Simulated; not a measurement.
## C$_{2}$H$_{2}$FSi (charge +1): single-point calculation

- system: C$_{2}$H$_{2}$FSi, charge +1
- method: RKS PBE0-D4/def2-TZVPP

The geometry comes from this level: PBE0-D4/def2-TZVP.

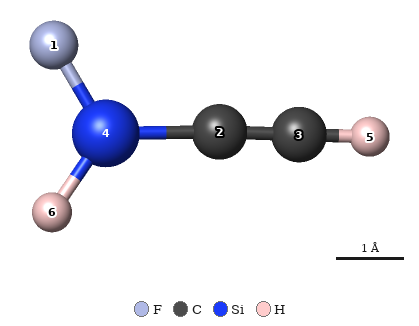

Figure 1. The input geometry (ball-and-stick view, seen at a tilt; atoms are numbered from 1 in the order of the input). Bond lengths as drawn: C–C 1.21 Å, C–H 1.07 Å, C–Si 1.73 Å, F–Si 1.54 Å and H–Si 1.46 Å.

The input
```yaml
crystal:
  periodic: [false, false, false]
  atoms:
    - {symbol: F, position_ang: [1.616625, -0.809220, 1.589129]}
    - {symbol: C, position_ang: [-0.268904, -0.104475, -0.386765]}
    - {symbol: C, position_ang: [-0.963217, -0.316156, -1.355296]}
    - {symbol: Si, position_ang: [0.694125, 0.275680, 1.001165]}
    - {symbol: H, position_ang: [-1.577561, -0.508696, -2.214930]}
    - {symbol: H, position_ang: [0.725767, 1.560645, 1.698054]}
basis:
  gaussian: {orbitals: def2-TZVPP}
total_charge: 1
hamiltonian: {xc: pbe0, dispersion: d4}
output: {orbitals: {seedname: orbitals}}
```

Run on 2 threads of Intel Xeon, 31 GiB of memory available, shared host.

Launch command:
```bash
dft run in.yaml --threads 2 --pin off --events-out ev --progress --plain --max-ram 4352MiB
```

The program's output
```
Functional definition: PBE0
  name "PBE0"
  cite "Adamo & Barone, J. Chem. Phys. 110, 6158 (1999) doi:10.1063/1.478522"
  cite "Perdew, Burke & Ernzerhof, Phys. Rev. Lett. 77, 3865 (1996) doi:10.1103/PhysRevLett.77.3865"
  parent pbe
  parameter a = 0.25
  parameter kappa = 0.804
  parameter beta = 0.06672455060314922
  exchange = (1 - a)*pbe_x(kappa = kappa, mu = beta*pi^2/3) + a*exact_x
  correlation = pbe_c(beta = beta)
925 factors; their error is unknown
mean field evaluation 1: about -12673.2292 eV, gradient 8.3e1 eV
mean field evaluation 2: about -12654.0512 eV, gradient 1.3e2 eV
mean field evaluation 4: about -12684.8538 eV, gradient 1.6e1 eV
mean field evaluation 8: about -12685.4523 eV, gradient 1.7e-1 eV
mean field evaluation 16: about -12685.4853 eV, gradient 2.6e-5 eV
mean field -12685.48532473 eV, -466.1829871530 hartree, gradient 2.6e-5 eV, S^2 0.000000; 0 other end points of the search recorded, 0 dependent functions left out
reference -12685.48535099 eV, -466.1829881182 hartree; 18, 18 occupied and 145, 145 virtual orbitals, 925 factors
Total energy: -12685.56347863 eV, -466.1858592557 hartree
```

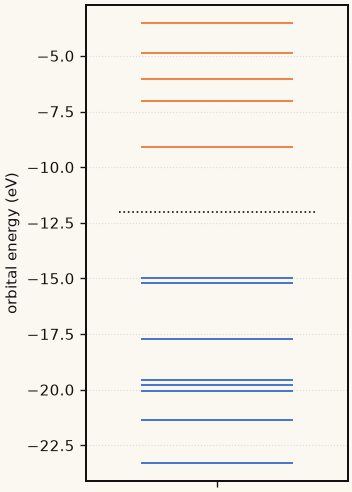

Figure 2. Orbital energies near the frontier; the dotted line parts filled from empty levels, and levels within 0.02 eV of each other stand side by side. Highest filled −14.98 eV, lowest empty −9.09 eV, 5.89 eV apart.

Key numbers

| quantity | value |
| --- | --- |
| outcome | converged |
| total energy | −12685.5635 eV |
| mean-field energy | −12685.4854 eV |
| dispersion energy | −0.0781 eV |
| SCF solution under orbital rotations | stable |
| HOMO | −14.98 eV |
| LUMO | −9.09 eV |
| wall time | 1.4 s (CPU time 2.7 s) |
| peak memory | 0.31 GiB |
